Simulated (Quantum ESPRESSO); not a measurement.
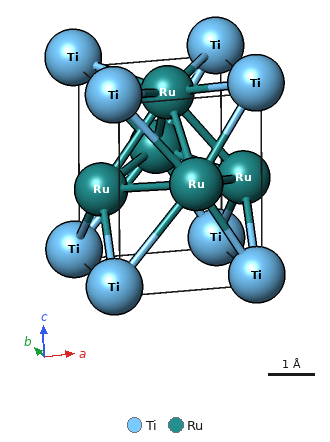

The structure as given in the input (ball-and-stick view of the cell of the calculation, set on other vectors, seen slightly off an axis). An atom can appear more than once, as a periodic image.

## Run report: TiRu3, geometry relaxation

The run: geometry relaxation of TiRu3 (P1, 4 atoms in the cell). Method and program: Kohn-Sham DFT of a periodic cell, PW86PBE with D3(BJ), JTH 2.0 PBE, no spin polarisation (Quantum ESPRESSO 7.5).

The structure derives from a Materials Project entry.

## What the program printed
```
Step          Energy          fmax
BFGS:    0   -20167.666207        2.436187
BFGS:    1   -20167.832940        1.844311
BFGS:    2   -20168.070476        0.824158
BFGS:    3   -20168.100219        0.733702
BFGS:    4   -20168.185680        0.466435
BFGS:    5   -20168.195008        0.288696
BFGS:    6   -20168.198044        0.219141
BFGS:    7   -20168.200804        0.169070
BFGS:    8   -20168.202708        0.154684
BFGS:    9   -20168.203905        0.127602
BFGS:   10   -20168.204697        0.080803
BFGS:   11   -20168.205120        0.049063
BFGS:   12   -20168.205262        0.034886
BFGS:   13   -20168.205314        0.025798
BFGS:   14   -20168.205349        0.022744
BFGS:   15   -20168.205378        0.018657
converged True
energy -20168.20537780 eV
forces (eV/A)
[[-0.002881  0.007135  0.015314]
 [-0.002355 -0.001811 -0.00775 ]
 [-0.002901  0.010086 -0.000901]
 [ 0.008136 -0.015411 -0.006663]]
stress (eV/A^3, Voigt)
[-0.17256038 -0.04841996 -0.16300787 -0.02496471  0.02580207 -0.01055606]
Fermi level 22.4909 eV
```

## Trajectory as extended XYZ (Å, eV, eV/Å), 16 frames, from step=0 to step=15
```
4
Lattice="3.9387 -0.0413 0.0608 -0.0413 4.2985 -0.0505 0.0608 -0.0505 3.2363" Properties=species:S:1:pos:R:3:forces:R:3 step=0 energy=-20167.66621
Ti    3.8769    0.1710    0.1621    0.8567  -0.4243  -0.9661
Ru    2.0742    1.9171    3.2162   -0.9391  -0.5940  -0.4709
Ru    1.9809    3.9814    1.6623   -0.9275   2.2484   0.1401
Ru    3.9232    2.3027    1.5133    1.0099  -1.2301   1.2969
4
Lattice="3.9387 -0.0413 0.0608 -0.0413 4.2985 -0.0505 0.0608 -0.0505 3.2363" Properties=species:S:1:pos:R:3:forces:R:3 step=1 energy=-20167.83294
Ti    3.8892    0.1649    0.1483    0.5611  -0.5660  -0.7570
Ru    2.0608    1.9086    3.2095   -0.6029  -0.2675  -0.2902
Ru    1.9677    4.0135    1.6643   -0.5329   1.7652  -0.0372
Ru    3.9376    2.2851    1.5318    0.5748  -0.9317   1.0843
4
Lattice="3.9387 -0.0413 0.0608 -0.0413 4.2985 -0.0505 0.0608 -0.0505 3.2363" Properties=species:S:1:pos:R:3:forces:R:3 step=2 energy=-20168.07048
Ti    3.9223    0.1329    0.1042   -0.1984  -0.7933  -0.1030
Ru    2.0251    1.8922    3.1922    0.1788   0.6360   0.2594
Ru    1.9358    4.1164    1.6628    0.3501   0.2338  -0.5751
Ru    3.9720    2.2307    1.5947   -0.3305  -0.0765   0.4187
4
Lattice="3.9387 -0.0413 0.0608 -0.0413 4.2985 -0.0505 0.0608 -0.0505 3.2363" Properties=species:S:1:pos:R:3:forces:R:3 step=3 energy=-20168.10022
Ti    3.9239    0.1171    0.0968   -0.2028  -0.6984  -0.0280
Ru    2.0228    1.8993    3.1937    0.1811   0.6388   0.3122
Ru    1.9365    4.1335    1.6541    0.3516   0.0797  -0.5671
Ru    3.9721    2.2223    1.6092   -0.3299  -0.0201   0.2829
4
Lattice="3.9387 -0.0413 0.0608 -0.0413 4.2985 -0.0505 0.0608 -0.0505 3.2363" Properties=species:S:1:pos:R:3:forces:R:3 step=4 energy=-20168.18568
Ti    3.9229    0.0423    0.0726    0.0194  -0.1776   0.0863
Ru    2.0204    1.9453    3.2112   -0.0236   0.3452   0.3128
Ru    1.9500    4.1906    1.6052    0.0943  -0.1352  -0.2320
Ru    3.9621    2.1940    1.6648   -0.0902  -0.0323  -0.1671
4
Lattice="3.9387 -0.0413 0.0608 -0.0413 4.2985 -0.0505 0.0608 -0.0505 3.2363" Properties=species:S:1:pos:R:3:forces:R:3 step=5 energy=-20168.19501
Ti    3.9222    0.0220    0.0693    0.1120  -0.0188   0.0405
Ru    2.0203    1.9627    3.2211   -0.0987   0.1734   0.2087
Ru    1.9556    4.1996    1.5896   -0.0140  -0.0486  -0.0427
Ru    3.9572    2.1879    1.6739    0.0007  -0.1060  -0.2065
4
Lattice="3.9387 -0.0413 0.0608 -0.0413 4.2985 -0.0505 0.0608 -0.0505 3.2363" Properties=species:S:1:pos:R:3:forces:R:3 step=6 energy=-20168.19804
Ti    3.9238    0.0146    0.0689    0.1231   0.0388  -0.0016
Ru    2.0187    1.9718    3.2281   -0.0952   0.0839   0.1219
Ru    1.9574    4.2018    1.5836   -0.0322   0.0106   0.0536
Ru    3.9554    2.1840    1.6733    0.0043  -0.1333  -0.1739
4
Lattice="3.9387 -0.0413 0.0608 -0.0413 4.2985 -0.0505 0.0608 -0.0505 3.2363" Properties=species:S:1:pos:R:3:forces:R:3 step=7 energy=-20168.20080
Ti    3.9278    0.0105    0.0687    0.0907   0.0602  -0.0475
Ru    2.0153    1.9805    3.2363   -0.0491   0.0155   0.0239
Ru    1.9581    4.2030    1.5806   -0.0095   0.0555   0.1252
Ru    3.9540    2.1781    1.6682   -0.0322  -0.1312  -0.1016
4
Lattice="3.9387 -0.0413 0.0608 -0.0413 4.2985 -0.0505 0.0608 -0.0505 3.2363" Properties=species:S:1:pos:R:3:forces:R:3 step=8 energy=-20168.20271
Ti    3.9328    0.0100    0.0681    0.0359   0.0398  -0.0713
Ru    2.0118    1.9865    3.2426    0.0070  -0.0030  -0.0396
Ru    1.9582    4.2042    1.5818    0.0307   0.0591   0.1396
Ru    3.9525    2.1715    1.6614   -0.0736  -0.0959  -0.0287
4
Lattice="3.9387 -0.0413 0.0608 -0.0413 4.2985 -0.0505 0.0608 -0.0505 3.2363" Properties=species:S:1:pos:R:3:forces:R:3 step=9 energy=-20168.20390
Ti    3.9371    0.0105    0.0662   -0.0082   0.0040  -0.0670
Ru    2.0093    1.9904    3.2462    0.0376   0.0102  -0.0605
Ru    1.9586    4.2061    1.5854    0.0543   0.0328   0.1107
Ru    3.9503    2.1651    1.6560   -0.0837  -0.0470   0.0169
4
Lattice="3.9387 -0.0413 0.0608 -0.0413 4.2985 -0.0505 0.0608 -0.0505 3.2363" Properties=species:S:1:pos:R:3:forces:R:3 step=10 energy=-20168.20470
Ti    3.9401    0.0101    0.0634   -0.0284  -0.0239  -0.0422
Ru    2.0080    1.9939    3.2479    0.0345   0.0299  -0.0521
Ru    1.9599    4.2088    1.5895    0.0502  -0.0012   0.0633
Ru    3.9473    2.1593    1.6531   -0.0563  -0.0048   0.0309
4
Lattice="3.9387 -0.0413 0.0608 -0.0413 4.2985 -0.0505 0.0608 -0.0505 3.2363" Properties=species:S:1:pos:R:3:forces:R:3 step=11 energy=-20168.20512
Ti    3.9413    0.0084    0.0606   -0.0241  -0.0299  -0.0117
Ru    2.0078    1.9971    3.2481    0.0091   0.0369  -0.0311
Ru    1.9617    4.2112    1.5923    0.0256  -0.0204   0.0231
Ru    3.9445    2.1554    1.6529   -0.0106   0.0134   0.0198
4
Lattice="3.9387 -0.0413 0.0608 -0.0413 4.2985 -0.0505 0.0608 -0.0505 3.2363" Properties=species:S:1:pos:R:3:forces:R:3 step=12 energy=-20168.20526
Ti    3.9412    0.0065    0.0592   -0.0119  -0.0192   0.0056
Ru    2.0079    1.9993    3.2477   -0.0103   0.0284  -0.0175
Ru    1.9629    4.2122    1.5932    0.0053  -0.0175   0.0076
Ru    3.9433    2.1541    1.6538    0.0169   0.0083   0.0043
4
Lattice="3.9387 -0.0413 0.0608 -0.0413 4.2985 -0.0505 0.0608 -0.0505 3.2363" Properties=species:S:1:pos:R:3:forces:R:3 step=13 energy=-20168.20531
Ti    3.9409    0.0052    0.0588   -0.0049  -0.0076   0.0122
Ru    2.0078    2.0007    3.2472   -0.0152   0.0168  -0.0122
Ru    1.9634    4.2124    1.5933   -0.0030  -0.0075   0.0039
Ru    3.9432    2.1538    1.6545    0.0232  -0.0017  -0.0039
4
Lattice="3.9387 -0.0413 0.0608 -0.0413 4.2985 -0.0505 0.0608 -0.0505 3.2363" Properties=species:S:1:pos:R:3:forces:R:3 step=14 energy=-20168.20535
Ti    3.9406    0.0042    0.0588   -0.0023   0.0019   0.0150
Ru    2.0074    2.0019    3.2467   -0.0116   0.0058  -0.0096
Ru    1.9638    4.2124    1.5936   -0.0049   0.0029   0.0018
Ru    3.9435    2.1535    1.6548    0.0188  -0.0106  -0.0072
4
Lattice="3.9387 -0.0413 0.0608 -0.0413 4.2985 -0.0505 0.0608 -0.0505 3.2363" Properties=species:S:1:pos:R:3:forces:R:3 step=15 energy=-20168.20538
Ti    3.9404    0.0036    0.0591   -0.0029   0.0071   0.0153
Ru    2.0068    2.0031    3.2462   -0.0024  -0.0018  -0.0077
Ru    1.9639    4.2124    1.5939   -0.0029   0.0101  -0.0009
Ru    3.9441    2.1530    1.6547    0.0081  -0.0154  -0.0067
```

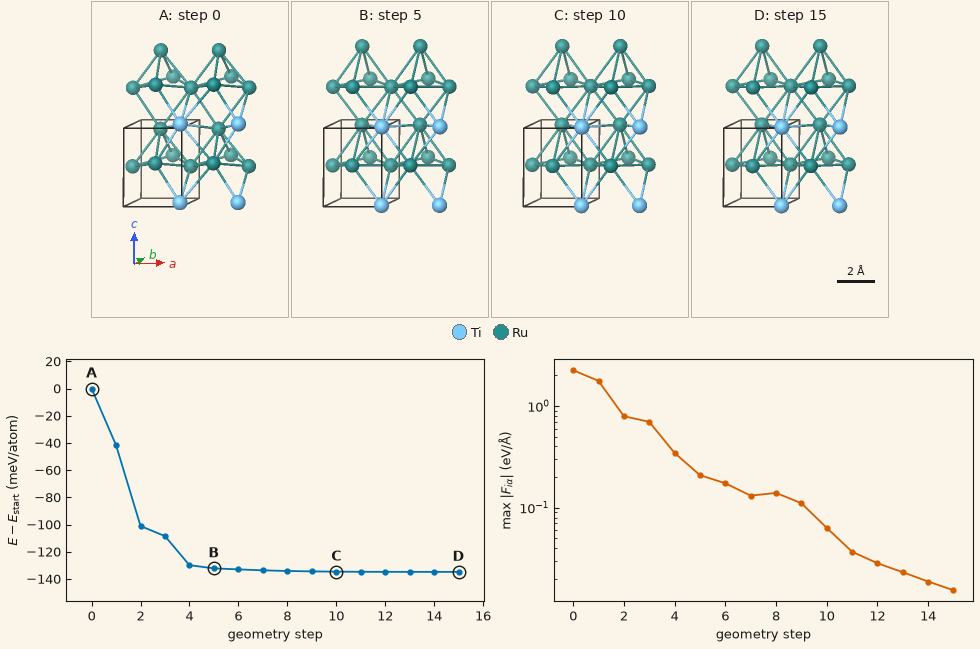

Frames of the relaxation (ball-and-stick view of the cell of the calculation, set on other vectors, repeated 2 × 1 × 2, seen slightly off an axis) above the curves, on which the letters mark them (steps are counted from 0).

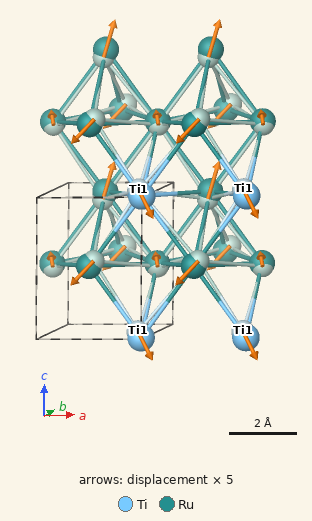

Start (faint) and end (solid) with the displacements as orange arrows, magnified 5 times (ball-and-stick view of the cell of the calculation, set on other vectors, repeated 2 × 1 × 2, seen slightly off an axis). Over 15 geometry steps the energy falls by 135 meV per atom. Largest force component: 2.2 eV/Å at the start, 0.015 eV/Å at the end. The largest move is that of Ru3, 0.24 Å. Largest moves by element: Ru 0.24 Å, Ti 0.21 Å. The lattice vectors keep their values. Distances before and after: Ru3–Ru4 2.572 → 2.858 Å, Ti1–Ru2 2.595 → 2.861 Å, Ru2–Ru3 2.868 → 2.693 Å, Ti1–Ru4 2.801 → 2.633 Å. The space group stays P1 (No. 1). (Atoms are counted from 1 in the order of the input.)

The run was set up as follows.

## The input
```python
import numpy as np
from ase.calculators.espresso import Espresso, EspressoProfile
from ase.io import read

atoms = read('TiRu3.xyz')

input_data = {
    'control': {'calculation': 'scf', 'prefix': 'pwscf', 'outdir': './tmp', 'tprnfor': True, 'tstress': True, 'disk_io': 'low'},
    'system': {'ecutwfc': 36.0, 'ecutrho': 216.0, 'nbnd': 40, 'input_dft': 'pw86pbe', 'occupations': 'smearing', 'smearing': 'fd', 'degauss': 0.01469973, 'vdw_corr': 'grimme-d3', 'dftd3_version': 4},
    'electrons': {'conv_thr': 8e-10, 'electron_maxstep': 120, 'mixing_beta': 0.5, 'mixing_mode': 'local-TF'},
}
pseudopotentials = {'Ti': 'Ti.GGA_PBE-JTH.UPF', 'Ru': 'Ru.GGA_PBE-JTH.UPF'}
profile = EspressoProfile(command='pw.x', pseudo_dir='pseudo')
dft = Espresso(profile=profile, input_data=input_data, pseudopotentials=pseudopotentials, kpts=(3, 3, 4), koffset=(0, 0, 0))
atoms.calc = dft

from ase.optimize import BFGS
done = BFGS(atoms, trajectory='opt.traj').run(fmax=0.02, steps=30)
print('converged', done)
print(f'energy {atoms.get_potential_energy():.8f} eV')
print('forces (eV/A)')
print(np.round(atoms.get_forces(), 6))
print('stress (eV/A^3, Voigt)')
print(np.round(atoms.get_stress(), 8))
print(f'Fermi level {dft.get_fermi_level():.4f} eV')
```

## File TiRu3.xyz
```
4
Lattice="3.9387463700 -0.0412775100 0.0608028200 -0.0412775100 4.2985224100 -0.0505384200 0.0608028200 -0.0505384200 3.2362688600" Properties=species:S:1:pos:R:3 pbc="T T T"
Ti     3.8769202815      0.1709679529      0.1620930870
Ru     2.0742175956      1.9170872092      3.2161884899
Ru     1.9809326800      3.9814037420      1.6623320470
Ru     3.9232191733      2.3026765029      1.5132557166
```

Launched with:
```bash
OMP_NUM_THREADS=1 python run.py
```

## Results in brief

```tsv
quantity	value
outcome	converged
space group (tolerance 0.01 Å)	P1 (1)
electrons treated	60
free energy	−20168.2071 eV
Fermi energy	22.491 eV
gap on the k-point mesh	none (metallic)
pressure	20.51 GPa
final volume	54.76 Å³
largest force (length of the vector) at the end	0.019 eV/Å
final cell	a = 3.939 Å, b = 4.299 Å, c = 3.237 Å, α = 91.58°, β = 88.03°, γ = 91.16°
hardware	1 thread of Intel Xeon (Sapphire Rapids), 16 GiB of memory available, shared host
wall time	14 min
peak memory	0.13 GiB
```

## Remarks

Settings chosen away from the usual ones: mixing_mode set to local-TF. Further notes kept with the run: potentials made for another functional. Points of doubt noted for this run: coarse mesh; potentials made for another functional. The k-point mesh is coarse for a cell of this size, so the results may not be converged.
